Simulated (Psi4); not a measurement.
# C2H3F3 (1,1,1-trifluoroethane) at wB97X-V/cc-pVDZ

What is the vertical singlet–triplet gap of C2H3F3 (1,1,1-trifluoroethane) at wB97X-V/cc-pVDZ? 

The results are computed with Psi4 1.11.

3 further runs of the same task are left out: 2 that didn't finish, 1 set aside as unsound or not needed.

**Measured values to compare with.**

NIST CCCBDB quotes, for the gas: dipole moment 2.32 D.

How close the calculation comes is told below.

## 1. The molecule

C2H3F3 has 8 atoms, charge 0, and is taken as a singlet. As SMILES, `CC(F)(F)F`. The coordinates come from a PBE0-D4/def2-TZVP relaxation.

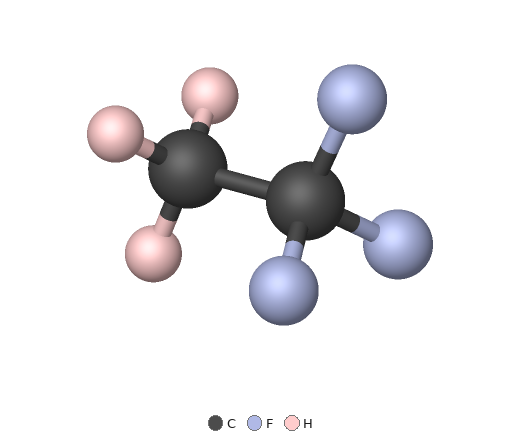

Viewed from a chosen angle; carbon dark grey, fluorine light blue, hydrogen pink.

## 2. A single-point energy at wB97X-V/cc-pVDZ

Input file job.py:

```python
import psi4

psi4.set_memory('1600 MB')
psi4.set_num_threads(1)
psi4.set_output_file('run.log', False)

mol = psi4.geometry("""
C     -1.16293746    -0.26739625     0.89100587
C      1.05371129     0.20768090    -0.80067696
F      3.19892838    -0.72187538     0.17744528
F      0.74681976    -0.86587251    -3.07590721
F      1.42523144     2.68397801    -1.19033849
H     -0.83450306     0.63457003     2.71156802
H     -1.39461788    -2.29526135     1.15500061
H     -2.85839974     0.51608420     0.02645617
units bohr
symmetry c1
""")

psi4.set_options({
    'basis': 'cc-pVDZ',
    'puream': True,
    'e_convergence': 1e-09,
    'd_convergence': 1e-08,
    'scf_type': 'pk',
    'dft_radial_points': 99,
    'dft_spherical_points': 590,
})

E = psi4.energy('wb97x-v')
print(f'total energy {E:.8f} hartree = {E * 27.211386:.5f} eV')
```

The run is started by

```sh
$ python job.py
```

run.log:

```text
[...]
  Running in c1 symmetry.
[...]
  Nuclear repulsion =  202.116393240640150
[...]
  Multiplicity = 1
[...]
  Nalpha       = 21
  Nbeta        = 21
[...]
    Number of basis functions: 85
[...]
   @RKS iter   1:  -377.32645577985136   -3.51009e-01   6.82666e-03 ADIIS/DIIS
[...]
   @RKS iter  11:  -377.46287902275657   -5.68434e-13   3.64001e-09 DIIS
[...]
    Orbital Energies [Eh]
    ---------------------
    Doubly Occupied:
       1A    -24.795420     2A    -24.795395     3A    -24.795371
       4A    -10.518043     5A    -10.305572     6A     -1.439103
       7A     -1.344894     8A     -1.344845     9A     -0.920423
      10A     -0.787276    11A     -0.699819    12A     -0.699806
      13A     -0.660278    14A     -0.572825    15A     -0.572823
      16A     -0.548420    17A     -0.548405    18A     -0.508742
      19A     -0.508726    20A     -0.505175    21A     -0.480839
[...]
  @RKS Final Energy:  -377.46287902275657
   => Energetics <=
    Nuclear Repulsion Energy =            202.1163932406401500
    One-Electron Energy =                -923.7212902345556813
    Two-Electron Energy =                 374.8819170753298522
    DFT Exchange-Correlation Energy =     -30.9101357712743372
    Empirical Dispersion Energy =           0.0000000000000000
    VV10 Nonlocal Energy =                  0.1702366671034479
    Total Energy =                       -377.4628790227565673
[...]
 Multipole Moments:
 ------------------------------------------------------------------------------------
     Multipole            Electronic (a.u.)      Nuclear  (a.u.)        Total (a.u.)
 ------------------------------------------------------------------------------------
 L = 1.  Multiply by 2.5417464519 to convert [e a0] to [Debye]
 Dipole X            :          4.5326644           -5.1944266           -0.6617621
 Dipole Y            :          0.9713826           -1.1129572           -0.1415746
 Dipole Z            :         -3.4591541            3.9643358            0.5051816
 Magnitude           :                                                    0.8445004
[...]
```

On the terminal:

```text
total energy -377.46287902 hartree = -10271.28810 eV
```

It took 3.3 min on 1 thread of Intel Xeon at 2.70GHz, shared host; peak memory 0.87 GiB.

## 3. The triplet, same level

Input file calc.inp:

```
memory 1600 MB

molecule geom {
  0 3
  C
  C 1 1.496835
  F 2 1.341102 1 111.77184
  F 2 1.341166 3 107.07419 1 -122.71324
  F 2 1.341014 3 107.07739 4 -114.5631
  H 1 1.08911 2 109.29123 5 -60.00548
  H 1 1.089078 6 109.6525 2 119.78409
  H 1 1.089113 7 109.64792 6 -120.4361
  symmetry c1
  no_reorient
  no_com
}

set {
  basis cc-pVDZ
  reference uks
  puream true
  e_convergence 1e-09
  d_convergence 1e-08
  scf_type pk
  dft_radial_points 99
  dft_spherical_points 590
  maxiter 200
}

e, wfn = energy("wb97x-v", return_wfn=True)
print_variables()
```

The run is started by

```sh
$ psi4 -n 1 calc.inp calc.out
```

calc.out:

```text
[...]
  Running in c1 symmetry.
[...]
  Nuclear repulsion =  202.116392036769184
[...]
  Multiplicity = 3
[...]
  Nalpha       = 22
  Nbeta        = 20
[...]
    Number of basis functions: 85
[...]
   @UKS iter   1:  -376.86620619939475    1.09240e-01   6.61595e-03 ADIIS/DIIS
[...]
   @UKS iter  25:  -377.02614326653992   -1.47793e-11   6.27862e-09 DIIS
[...]
   @S^2 Observed:                2.004735914E+00
[...]
    Orbital Energies [Eh]
    ---------------------
    Alpha Occupied:
       1A    -24.908936     2A    -24.908876     3A    -24.908832
       4A    -10.649696     5A    -10.351416     6A     -1.544656
       7A     -1.449996     8A     -1.449917     9A     -1.019050
      10A     -0.874185    11A     -0.800675    12A     -0.800646
      13A     -0.745275    14A     -0.671628    15A     -0.671619
      16A     -0.630418    17A     -0.630388    18A     -0.602102
      19A     -0.592420    20A     -0.565045    21A     -0.565020
      22A     -0.061203
    Alpha Virtual:
      23A      0.146932    24A      0.146944    25A      0.214182
[...]
  @UKS Final Energy:  -377.02614326653992
   => Energetics <=
    Nuclear Repulsion Energy =            202.1163920367691844
    One-Electron Energy =                -919.8083915498682472
    Two-Electron Energy =                 371.2434143518451037
    DFT Exchange-Correlation Energy =     -30.7467627815518618
    Empirical Dispersion Energy =           0.0000000000000000
    VV10 Nonlocal Energy =                  0.1692046762658942
    Total Energy =                       -377.0261432665399184
[...]
 Multipole Moments:
 ------------------------------------------------------------------------------------
     Multipole            Electronic (a.u.)      Nuclear  (a.u.)        Total (a.u.)
 ------------------------------------------------------------------------------------
 L = 1.  Multiply by 2.5417464519 to convert [e a0] to [Debye]
 Dipole X            :         -0.0012849           -0.0003268           -0.0016117
 Dipole Y            :         -0.0002213            0.0000855           -0.0001357
 Dipole Z            :          7.7801874           -6.6284774            1.1517100
 Magnitude           :                                                    1.1517112
[...]
```

Run time: 6.6 min. Hardware: 1 thread of Intel Xeon at 2.70GHz, shared host; peak memory 0.87 GiB.

## 4. Summary of results

Level: wB97X-V/cc-pVDZ.

```
                                        quantity          value
                           singlet: total energy  -377.46288 Eh
                          singlet: dipole moment         2.15 D
                            singlet: HOMO energy      -13.08 eV
                            singlet: LUMO energy        4.27 eV
                          singlet: HOMO–LUMO gap       17.36 eV
                           triplet: total energy  -377.02614 Eh
                          triplet: dipole moment         2.93 D
     triplet: HOMO energy (highest over α and β)       -1.67 eV
                                   triplet: ⟨S²⟩          2.005
vertical energy of the triplet above the singlet      11.884 eV
```

What this shows: At this shape the triplet lies 11.88 eV (274 kcal/mol) above the singlet. At wB97X-V/cc-pVDZ: The measured dipole moment is 2.32 D (NIST CCCBDB); the computed value is 0.17 D (7 %) too low.
